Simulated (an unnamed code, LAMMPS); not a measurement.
# Glassy 74SiO2-15ZnO-11Na2O (mol %) (77 atoms): a short ab initio trajectory

Wanted: a short trajectory of glassy 74SiO2-15ZnO-11Na2O (mol %) (77 atoms) with its pair distributions.

Program: the unnamed code. Level of theory: Kohn-Sham DFT, PBE, PAW (set soft_2), plane waves. Results are calculated unless marked as measured.

## (1) The starting structure

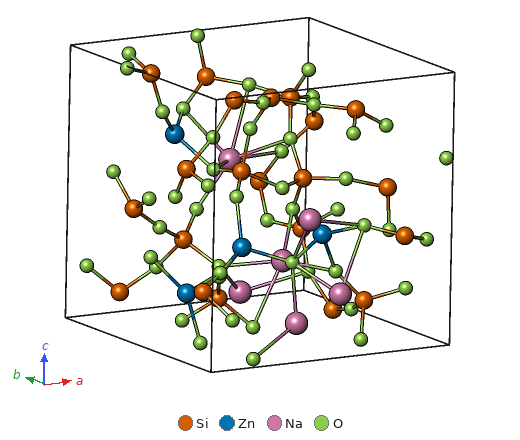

The cell as given, slightly off an axis (silicon orange, zinc blue, sodium pink, oxygen green). Bonds to atoms that aren't drawn are left out. Some periodic images of atoms are drawn too.

The cell holds 77 atoms: 20 Si, 4 Zn, 6 Na and 47 O. Cell: a = 10.161 Å, b = 10.161 Å, c = 10.161 Å, α = 90.0°, β = 90.0°, γ = 90.0°. 77 atoms (20 Si, 4 Zn, 6 Na, 47 O) placed at random at 2.58 g/cm³, melted at 4000 K for 10 ps at fixed volume with the Morse and Coulomb pair potential with partial charges (Pedone, Malavasi, Menziani, Cormack and Segre, J. Phys. Chem. B 110, 11780 (2006)). Quenched from 4000 K to 300 K at 50 K/ps and fixed volume, held 10 ps at zero pressure, then minimised at fixed cell.

Limits known from the start: The quench rate of 50 K/ps is many orders above laboratory rates, so the cell is likely richer in defects and strain than a real sample. The network of bonds at the start is that of the classical potential that made the cell, and needn't be the one that DFT or experiment would give. Sampling is at Γ alone, for a cell whose shortest periodic width is 10 Å.

## (2) How the cell was made

A classical potential supplies the starting structure, since it reaches far longer times than DFT.

This step: classical MD, Morse and Coulomb pair potential with partial charges (Pedone, Malavasi, Menziani, Cormack and Segre, J. Phys. Chem. B 110, 11780 (2006)) (LAMMPS 22 Jul 2025 - Update 4).

in.lmp

```
# melt-quench of Si20Zn4Na6O47
units metal
atom_style charge
boundary p p p
region box block 0 10.3282 0 10.3282 0 10.3282
create_box 4 box
mass 1 28.0850   # Si
mass 2 65.3800   # Zn
mass 3 22.9898   # Na
mass 4 15.9990   # O
create_atoms 1 random 20 877536 NULL overlap 1.5 maxtry 2000
create_atoms 2 random 4 877543 NULL overlap 1.5 maxtry 2000
create_atoms 3 random 6 877550 NULL overlap 1.5 maxtry 2000
create_atoms 4 random 47 877557 NULL overlap 1.5 maxtry 2000
pair_style hybrid/overlay pedone 5.5 coul/long 8.0
pair_coeff * * coul/long
pair_coeff 1 4 pedone 0.340554 2.006700 2.100000 1   # Si-O
pair_coeff 2 4 pedone 0.001221 3.150679 2.851850 1   # Zn-O
pair_coeff 3 4 pedone 0.023363 1.763867 3.006315 5   # Na-O
pair_coeff 4 4 pedone 0.042395 1.379316 3.618701 22   # O-O
set type 1 charge 2.4
set type 2 charge 1.2
set type 3 charge 0.6
set type 4 charge -1.2
kspace_style pppm 1.0e-4
neigh_modify delay 0 every 1 check yes
thermo_style custom step time temp pe press density
thermo_modify norm yes
timestep 0.002
thermo 100
min_style cg
minimize 1e-4 1e-4 200 2000
reset_timestep 0
velocity all create 4000 877537 mom yes dist gaussian
# [... 14 lines left out ...]
thermo 1666
fix md all npt temp 300 300 0.2 iso 0 0 2
run 5000 post no
unfix md
thermo 100
min_style cg
minimize 0 1e-3 2000 20000
write_dump all custom glass.dump id type xs ys zs modify sort id
```

Started as:

```sh
$ lmp -in in.lmp -log none -nocite
```

Numbers of over 12 decimals in the logs are rounded to 6 here.

Output:

```text
LAMMPS (22 Jul 2025 - Update 4)
Created orthogonal box = (0 0 0) to (10.3282 10.3282 10.3282)
Created 20 atoms
Created 4 atoms
Created 6 atoms
Created 47 atoms
PPPM initialization ...
  G vector (1/distance) = 0.38732648
  grid = 12 12 12
  estimated relative force accuracy = 4.4280417e-05
   Step          Time           Temp          PotEng         Press         Density
         0   0              0             -4.8982271      330146.39      2.5820274
        90   0.18           0             -14.97805      -11155.276      2.5820274
Minimization stats:
  Stopping criterion = energy tolerance
[... 37 lines left out ...]
     46648   93.296         336.80126     -15.087618     -2343.8365      2.7191457
     48000   96             237.59951     -15.089626      2304.9913      2.7118039
   Step          Time           Temp          PotEng         Press         Density
     48000   96             237.59951     -15.089627      2304.2801      2.7118039
     48017   96.034         237.59951     -15.130364     -2756.2732      2.7118039
Minimization stats:
  Stopping criterion = linesearch alpha is zero
  Energy initial, next-to-last, final =
     -15.0896270076025  -15.1303635089454  -15.1303635089454
  Force two-norm initial, final = 12.853005 0.56578309
  Iterations, force evaluations = 17 89
```

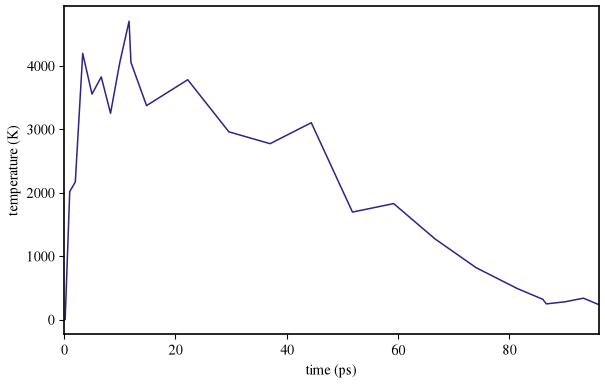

Temperature against time.

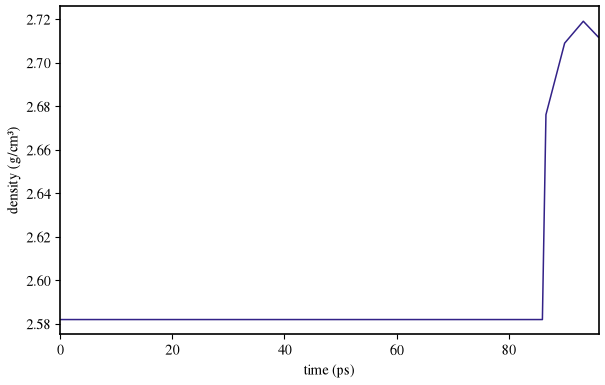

Density, plotted against time.

## (3) Dynamics at 900 K

A Langevin thermostat couples each atom to a heat bath, at the price of damped dynamics. The time step is 1.0 fs.

input.yaml

```yaml
crystal:
  lattice:
    - [10.16074, 0.0, 0.0]
    - [0.0, 10.16074, 0.0]
    - [0.0, 0.0, 10.16074]
  atoms:
    - { symbol: Si, position: [0.81672, 0.2917, 0.12356] }
    - { symbol: Si, position: [0.80312, 0.99894, 0.42012] }
    - { symbol: Si, position: [0.00701, 0.20473, 0.70402] }
    - { symbol: Si, position: [0.36367, 0.54958, 0.12504] }
    - { symbol: Si, position: [0.15181, 0.69338, 0.94204] }
    - { symbol: Si, position: [0.8241, 0.73745, 0.29664] }
    - { symbol: Si, position: [0.48046, 0.4051, 0.87764] }
    - { symbol: Si, position: [0.10135, 0.71174, 0.44728] }
    - { symbol: Si, position: [0.36322, 0.79415, 0.29117] }
    - { symbol: Si, position: [0.72313, 0.21917, 0.8475] }
    - { symbol: Si, position: [0.96712, 0.89693, 0.64413] }
    - { symbol: Si, position: [0.42462, 0.50694, 0.59315] }
    - { symbol: Si, position: [0.22277, 0.2369, 0.92799] }
    - { symbol: Si, position: [0.76349, 0.732, 0.78521] }
    - { symbol: Si, position: [0.2023, 0.96014, 0.08186] }
    - { symbol: Si, position: [0.71611, 0.55956, 0.52785] }
    - { symbol: Si, position: [0.5512, 0.96589, 0.83525] }
    - { symbol: Si, position: [0.03489, 0.12087, 0.26704] }
    - { symbol: Si, position: [0.99475, 0.43326, 0.49156] }
    - { symbol: Si, position: [0.86821, 0.58525, 0.02575] }
    - { symbol: Zn, position: [0.30963, 0.30738, 0.36547] }
    - { symbol: Zn, position: [0.6187, 0.26255, 0.39152] }
    - { symbol: Zn, position: [0.12352, 0.37654, 0.2023] }
    - { symbol: Zn, position: [0.31331, 0.78639, 0.68429] }
    - { symbol: Na, position: [0.46838, 0.18326, 0.09609] }
    - { symbol: Na, position: [0.44322, 0.06351, 0.50216] }
    - { symbol: Na, position: [0.54781, 0.01696, 0.22831] }
    - { symbol: Na, position: [0.57191, 0.82682, 0.55709] }
    - { symbol: Na, position: [0.60286, 0.78958, 0.07547] }
    - { symbol: Na, position: [0.60836, 0.51342, 0.24544] }
    - { symbol: O, position: [0.08287, 0.82519, 0.56189] }
    - { symbol: O, position: [0.47028, 0.48244, 0.02137] }
    - { symbol: O, position: [0.99886, 0.42335, 0.33726] }
    - { symbol: O, position: [0.52074, 0.97947, 0.98578] }
    - { symbol: O, position: [0.43495, 0.92963, 0.73687] }
    - { symbol: O, position: [0.2291, 0.73961, 0.36048] }
    - { symbol: O, position: [0.94119, 0.20995, 0.17228] }
    - { symbol: O, position: [0.93858, 0.06889, 0.38006] }
    - { symbol: O, position: [0.58088, 0.4794, 0.52206] }
    - { symbol: O, position: [0.65501, 0.83953, 0.82122] }
    - { symbol: O, position: [0.8376, 0.90645, 0.54429] }
    - { symbol: O, position: [0.07812, 0.57056, 0.51453] }
    - { symbol: O, position: [0.37381, 0.28606, 0.89421] }
    - { symbol: O, position: [0.00103, 0.04581, 0.67594] }
    - { symbol: O, position: [0.97039, 0.73178, 0.35317] }
    - { symbol: O, position: [0.81404, 0.67193, 0.15338] }
    - { symbol: O, position: [0.85237, 0.43409, 0.05941] }
    - { symbol: O, position: [0.26014, 0.62566, 0.03897] }
    - { symbol: O, position: [0.77618, 0.63193, 0.9051] }
    - { symbol: O, position: [0.71244, 0.31916, 0.23542] }
    - { symbol: O, position: [0.40012, 0.65718, 0.57207] }
    - { symbol: O, position: [0.90261, 0.80716, 0.75786] }
    - { symbol: O, position: [0.86133, 0.23476, 0.77189] }
    - { symbol: O, position: [0.63885, 0.0955, 0.79342] }
    - { symbol: O, position: [0.02378, 0.30458, 0.58107] }
    - { symbol: O, position: [0.8414, 0.4693, 0.53144] }
    - { symbol: O, position: [0.15735, 0.20444, 0.30769] }
    - { symbol: O, position: [0.71931, 0.65577, 0.65325] }
    - { symbol: O, position: [0.16401, 0.34191, 0.02271] }
    - { symbol: O, position: [0.30613, 0.45227, 0.22886] }
    - { symbol: O, position: [0.12663, 0.22234, 0.80447] }
    - { symbol: O, position: [0.19873, 0.68668, 0.79788] }
    - { symbol: O, position: [0.46186, 0.86924, 0.37805] }
    - { symbol: O, position: [0.08447, 0.99726, 0.18275] }
    - { symbol: O, position: [0.75336, 0.20396, 0.004] }
    - { symbol: O, position: [0.23571, 0.09567, 0.00595] }
    - { symbol: O, position: [0.44592, 0.48749, 0.75131] }
    - { symbol: O, position: [0.01254, 0.63027, 0.98786] }
    - { symbol: O, position: [0.15302, 0.84907, 0.98354] }
    - { symbol: O, position: [0.69315, 0.09814, 0.44958] }
    - { symbol: O, position: [0.33919, 0.39881, 0.52994] }
    - { symbol: O, position: [0.73133, 0.65024, 0.39527] }
    - { symbol: O, position: [0.43743, 0.66946, 0.21081] }
    - { symbol: O, position: [0.62328, 0.34319, 0.85024] }
    - { symbol: O, position: [0.77266, 0.88897, 0.30182] }
    - { symbol: O, position: [0.31324, 0.89474, 0.17537] }
    - { symbol: O, position: [0.458, 0.2033, 0.31668] }
kpoints:
  mp_grid: { grid: [1, 1, 1] }
hamiltonian:
  xc: pbe
scf:
  occupations: { method: fermi_dirac, width: 0.078 }
output:
  forces: true
md:
  timestep: 1.0
  n_steps: 299
  ensemble: nvt_langevin
  temperature: 900
  initial_velocities: maxwell_boltzmann
  seed: 6148
```

Started as:

```sh
$ dft run input.yaml --threads 4 --pin off --max-ram 8192MiB --backend cpu --events-out ev --progress --plain --runs-dir out
```

Output:

```text
Warning: md: disabling space-group detection — thermal motion breaks the input geometry's symmetry, so no spatial operation reduces the k-mesh or symmetrises the density; time reversal is kept, so that k and −k are solved as one point where they differ and the mesh holds both, and exact exchange and, on two spinor components, a DFT+U term hold to it where the run has them: [...]
Engine: dft, aarch64-unknown-linux-gnu
Pseudopotentials: kind: paw
Pseudopotential: Si, paw, valence charge 4, recommended cutoff 420 eV (normal), Si.paw
Pseudopotential: Zn, paw, valence charge 12, recommended cutoff 420 eV (normal), Zn.paw
Pseudopotential: Na, paw, valence charge 9, recommended cutoff 420 eV (normal), Na.paw
Pseudopotential: O, paw, valence charge 6, recommended cutoff 420 eV (normal), O.paw
[... 5 lines on functional and potentials left out ...]
Crystal: 77 atoms, lattice volume = 1049.001 Å³
Basis set: ecut = 420 eV, 20377 PW (Γ), exchange–correlation on 144×144×144 points (8 copies of the dense FFT grid, shifted against one another)
Bands: 309, of which v1, the nominal top of the filled ones, is band 232 counted from 1 (231 counted from 0)
Symmetry: 1 space group operations
k-points: 1
[... 9 lines on functional and potentials left out ...]
Initial density: superposition of atomic densities (neutral atoms: chi_scale 0, normalization atom), corrected by the library's trained network
Initial wavefunctions: pseudopotential atomic-orbital guess
Functional: x = pbe(κ = 0.804, μ = 0.219515), c = pbe(β = 0.066725)
SCF iter   1: F=—  HF=-61648.830958 eV  |F-HF|=—  |Δ(HF+E_count)|=         —  Δρ=1.96e-3  dr2=5.21e-2  ethr=1.77e-3  ⟨swp⟩=5.0  Hψ=1305  notcnv=0  defer=64
preconditioner: auto → Resta (q_TF=auto, 2.381 Å⁻¹)  ε∞=3.1  [insulator: Δε(μ)=3.081 eV  Ē_g=16.803 eV  σ=0.078 eV  W_gap=1.00  n_scr=250 (ndim 8)  ℏωp=24.4 eV  f_vac=0.175  D(μ)=0.00/eV (n_scr^D=0)  ε∞_Penn≈3.1]
SCF iter   2: F=—  HF=-61648.829093 eV  |F-HF|=—  |Δ(HF+E_count)|=   1.86e-3  Δρ=1.05e-3  dr2=1.52e-2  ethr=1.12e-5  ⟨swp⟩=2.0  Hψ=581  notcnv=0  defer=64
SCF iter   3: F=—  HF=-61648.830071 eV  |F-HF|=—  |Δ(HF+E_count)|=   9.78e-4  Δρ=6.09e-4  dr2=4.38e-3  ethr=3.27e-6  ⟨swp⟩=2.0  Hψ=410  notcnv=0  defer=64
SCF iter   4: F=—  HF=-61648.829308 eV  |F-HF|=—  |Δ(HF+E_count)|=   7.63e-4  Δρ=1.66e-4  dr2=3.87e-4  ethr=9.44e-7  ⟨swp⟩=2.0  Hψ=410  notcnv=0  defer=64
SCF iter   5: F=—  HF=-61648.829358 eV  |F-HF|=—  |Δ(HF+E_count)|=   4.92e-5  Δρ=1.21e-4  dr2=1.29e-4  ethr=8.35e-8  ⟨swp⟩=2.0  Hψ=465  notcnv=0  defer=64
SCF iter   6: F=—  HF=-61648.829319 eV  |F-HF|=—  |Δ(HF+E_count)|=   3.87e-5  Δρ=3.94e-5  dr2=1.50e-5  ethr=2.77e-8  ⟨swp⟩=2.0  Hψ=401  notcnv=0  defer=64
SCF iter   7: F=—  HF=-61648.830418 eV  |F-HF|=—  |Δ(HF+E_count)|=   1.10e-3  Δρ=1.81e-5  dr2=3.11e-6  ethr=3.23e-9  ⟨swp⟩=2.0  Hψ=540  notcnv=0  defer=68
SCF iter   8: F=—  HF=-61648.830419 eV  |F-HF|=—  |Δ(HF+E_count)|=   8.06e-7  Δρ=7.32e-6  dr2=5.77e-7  ethr=6.71e-10  ⟨swp⟩=2.0  Hψ=413  notcnv=0  defer=68
SCF iter   9: F=—  HF=-61648.830419 eV  |F-HF|=—  |Δ(HF+E_count)|=   2.77e-7  Δρ=3.10e-6  dr2=9.46e-8  ethr=1.24e-10  ⟨swp⟩=2.0  Hψ=410  notcnv=0  defer=68
SCF iter  10: F=-61648.830419 eV  HF=-61648.830419 eV  |F-HF|=6.53e-9  |Δ(HF+E_count)|=   2.70e-8  Δρ=1.47e-6  dr2=1.91e-8  ethr=1.66e-11  ⟨swp⟩=4.0  Hψ=901  notcnv=0
SCF 1 converged in 10 iterations: F = -61648.830419 eV  dr2 = 1.91e-8
  greatest PAW one-centre occupation: 0.999 electrons in one spin orbital (limit 2), on the Na atom at site 29 (counted from 0), in its partial waves of l = 0
md step     0: t =     0.00 fs  T =   888.3 K  F+E_penalty+E_count = -61648.83041903 eV  E_kin = 8.841384 eV  (10 SCF iters)
[... from here on, the SCF cycles and remarks between the steps are left out ...]
md step     1: t =     1.00 fs  T =   890.2 K  F+E_penalty+E_count = -61648.91774053 eV  E_kin = 8.860279 eV  (9 SCF iters)
md step     2: t =     2.00 fs  T =   875.5 K  F+E_penalty+E_count = -61648.79748204 eV  E_kin = 8.713995 eV  (9 SCF iters)
md step     3: t =     3.00 fs  T =   834.4 K  F+E_penalty+E_count = -61648.49801629 eV  E_kin = 8.304826 eV  (9 SCF iters)
md step     4: t =     4.00 fs  T =   805.9 K  F+E_penalty+E_count = -61648.06449992 eV  E_kin = 8.020685 eV  (9 SCF iters)
md step     5: t =     5.00 fs  T =   756.7 K  F+E_penalty+E_count = -61647.57397656 eV  E_kin = 7.531673 eV  (7 SCF iters)
md step     6: t =     6.00 fs  T =   714.3 K  F+E_penalty+E_count = -61647.11736950 eV  E_kin = 7.109724 eV  (6 SCF iters)
md step     7: t =     7.00 fs  T =   683.9 K  F+E_penalty+E_count = -61646.76005254 eV  E_kin = 6.806462 eV  (6 SCF iters)
md step     8: t =     8.00 fs  T =   677.1 K  F+E_penalty+E_count = -61646.53015198 eV  E_kin = 6.739262 eV  (7 SCF iters)
md step     9: t =     9.00 fs  T =   669.6 K  F+E_penalty+E_count = -61646.43156979 eV  E_kin = 6.664488 eV  (6 SCF iters)
md step    10: t =    10.00 fs  T =   677.4 K  F+E_penalty+E_count = -61646.44766784 eV  E_kin = 6.742026 eV  (8 SCF iters)
md step    11: t =    11.00 fs  T =   697.6 K  F+E_penalty+E_count = -61646.53182880 eV  E_kin = 6.942741 eV  (6 SCF iters)
md step    12: t =    12.00 fs  T =   700.9 K  F+E_penalty+E_count = -61646.63615276 eV  E_kin = 6.975715 eV  (6 SCF iters)
md step    13: t =    13.00 fs  T =   701.7 K  F+E_penalty+E_count = -61646.71550615 eV  E_kin = 6.984109 eV  (6 SCF iters)
md step    14: t =    14.00 fs  T =   709.3 K  F+E_penalty+E_count = -61646.75380345 eV  E_kin = 7.060114 eV  (6 SCF iters)
md step    15: t =    15.00 fs  T =   700.3 K  F+E_penalty+E_count = -61646.72664631 eV  E_kin = 6.970379 eV  (6 SCF iters)
md step    16: t =    16.00 fs  T =   671.9 K  F+E_penalty+E_count = -61646.63095633 eV  E_kin = 6.687881 eV  (7 SCF iters)
md step    17: t =    17.00 fs  T =   666.3 K  F+E_penalty+E_count = -61646.48904681 eV  E_kin = 6.631942 eV  (6 SCF iters)
md step    18: t =    18.00 fs  T =   677.6 K  F+E_penalty+E_count = -61646.29933936 eV  E_kin = 6.744301 eV  (7 SCF iters)
md step    19: t =    19.00 fs  T =   678.7 K  F+E_penalty+E_count = -61646.07291536 eV  E_kin = 6.755385 eV  (6 SCF iters)
md step    20: t =    20.00 fs  T =   662.4 K  F+E_penalty+E_count = -61645.80760076 eV  E_kin = 6.592628 eV  (8 SCF iters)
md step    21: t =    21.00 fs  T =   631.9 K  F+E_penalty+E_count = -61645.51481189 eV  E_kin = 6.289782 eV  (7 SCF iters)
md step    22: t =    22.00 fs  T =   616.8 K  F+E_penalty+E_count = -61645.20893796 eV  E_kin = 6.138863 eV  (6 SCF iters)
md step    23: t =    23.00 fs  T =   589.7 K  F+E_penalty+E_count = -61644.90876565 eV  E_kin = 5.869596 eV  (6 SCF iters)
[...]
md step   292: t =   292.00 fs  T =   831.8 K  F+E_penalty+E_count = -61644.97115948 eV  E_kin = 8.279234 eV  (6 SCF iters)
md step   293: t =   293.00 fs  T =   860.4 K  F+E_penalty+E_count = -61645.10655580 eV  E_kin = 8.563369 eV  (7 SCF iters)
md step   294: t =   294.00 fs  T =   853.2 K  F+E_penalty+E_count = -61645.18907405 eV  E_kin = 8.492184 eV  (6 SCF iters)
md step   295: t =   295.00 fs  T =   864.8 K  F+E_penalty+E_count = -61645.20390313 eV  E_kin = 8.607698 eV  (6 SCF iters)
md step   296: t =   296.00 fs  T =   869.6 K  F+E_penalty+E_count = -61645.15039874 eV  E_kin = 8.654935 eV  (6 SCF iters)
md step   297: t =   297.00 fs  T =   838.5 K  F+E_penalty+E_count = -61645.02547873 eV  E_kin = 8.345719 eV  (6 SCF iters)
md step   298: t =   298.00 fs  T =   800.9 K  F+E_penalty+E_count = -61644.85305182 eV  E_kin = 7.971044 eV  (7 SCF iters)
md step   299: t =   299.00 fs  T =   797.4 K  F+E_penalty+E_count = -61644.67311877 eV  E_kin = 7.936645 eV  (9 SCF iters)
SCF converged after 9 iterations
Free energy (F): -61644.673119 eV
Harris-Foulkes:  -61644.673119 eV  (|F-HF|=1.37e-8)
Internal energy: -61644.673119 eV  (E = F + TS)
E sigma→0 (E₀):  -61644.673119 eV
Entropy (-TS):   -0.000000 eV (-0.000 meV/atom)
Fermi energy:    5.291331 eV
--- Per-component energies (eV) ---
  E_band       = -2768.521746
  E_kinetic    = 10493.631650
  E_local      = -41515.386022  (includes V_loc(G=0)·N_el)
  E_nonlocal   = 5902.682171
  E_hartree    = 15939.515975
  E_xc         = -5378.933535
  E_vxc        = -5902.441802  (∫ρ·V_xc dr)
  E_paw        = -26629.288796  (= ΣΔE_a)
  E_vpaw       = -3626.157425  (= ΣTr[D̂ρ^β])
  E_aug_tail   = 0.117528  (compensation charges beyond the density's cutoff)
  E_ewald      = -20457.012091
  E_smearing   = -0.000000  (= −TS)
  E_closure    = 0.000000  (closes the sum)
  Σ components = -61644.673119   (vs F -61644.673119, Δ=0.00e0)
--- Forces (eV/Å), atoms counted from 1 ---
  atom   1  Si     1.36526291     1.62495952     1.26887901
  atom   2  Si    -1.47058284     1.47718870    -0.81699493
  atom   3  Si    -1.78224883     2.24832871    -0.92844558
  atom   4  Si    -1.19897082    -0.24230197     1.51722262
  atom   5  Si     0.10641546     1.65834899     4.65562228
  atom   6  Si     1.40527120     1.78047832     3.17071367
  atom   7  Si     0.42717586     2.27586212    -1.49474675
  atom   8  Si    -1.19962260     0.64070861    -2.11097728
  atom   9  Si    -0.40656353     3.46669099    -1.41543487
  atom  10  Si     1.78926012    -2.70619387    -0.78313907
  atom  11  Si     0.30062409    -1.32678386    -1.18660133
  atom  12  Si     0.63763799    -1.70152097     0.26520222
  atom  13  Si     0.44197494     0.51455267    -0.61103275
  atom  14  Si    -1.34794242    -0.95514133    -1.15088692
[...]
atom  76  O      0.97224253    -1.22038298     0.45771571
  atom  77  O     -0.02178896     0.60760309     0.20447694
  max |Σ_I F_I| component: 1.65e-5 eV/Å
--- MD trajectory: 299 steps, t = 0.0 → 299.0 fs ---
  final state: T = 797.4 K   F+E_penalty+E_count = -61644.67311877 eV   E_kin = 7.936645 eV
```

The job ended after 26 min (4 threads of Arm Neoverse V2, shared host; peak memory 1.3 GiB).

In the SCF lines HF is the Harris–Foulkes energy and dr2 the Hartree energy of the density residual, in eV; the loop may stop once dr2 is under the threshold and the program's other checks hold. Hψ counts applications of the Hamiltonian.

The program notes that it switched symmetry off.

(Continued in part 2 of 2.)

[Logs are printed without paths, hosts, clocks, repeated set-up lines and the standing remarks that a program may print on its own settings, such as how far it seeks lower states.]

[Hosts, paths, dates, database ids (printed as entryN), source tags and the programs' standing remarks are cut or masked in the printed files.]
